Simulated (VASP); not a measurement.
# Electronic density of states of Os

Osmium (Os) (space group P6₃/mmc, No. 194), with a = 2.729 Å and c = 4.312 Å. A PBEsol calculation by VASP (16 × 16 × 9 k-points). The curves are smoothed (Gaussian, σ = 0.1 eV). Projections count the spheres around the atoms, so they don't add up to the total; percentages are shares of the projected part. Zero is the Fermi level.

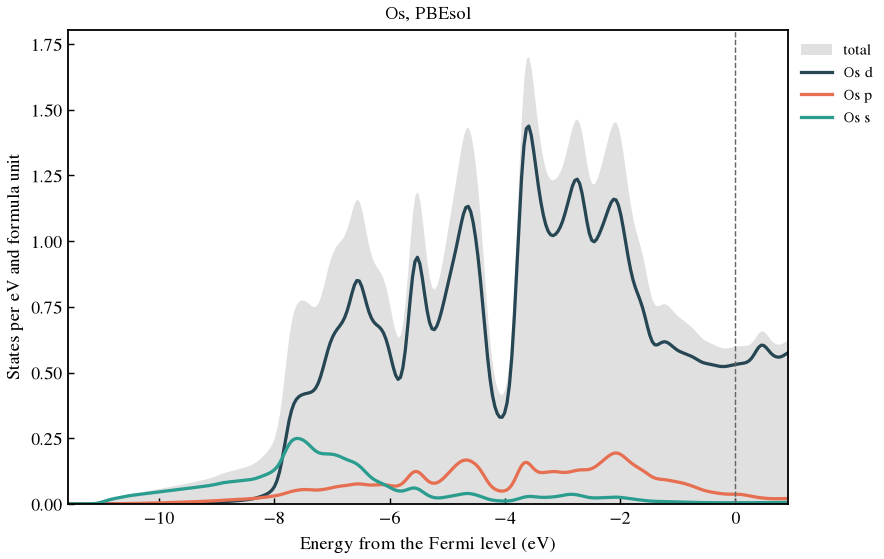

At the Fermi level lie 0.60 states per eV and formula unit, nearly all Os d (93 %). The tallest filled peak in the plot stands near −3.6 eV and is mostly Os d (89 %).

Spin–orbit coupling is left out; with Os it would split and shift some states.

The run (VASP, SCF and DOS, PBEsol, Os, 2 atoms, k-mesh 16×16×9, cutoff 400 eV) took 23 s on 2 MPI ranks of AMD EPYC 7R43 (Zen 3), shared host.
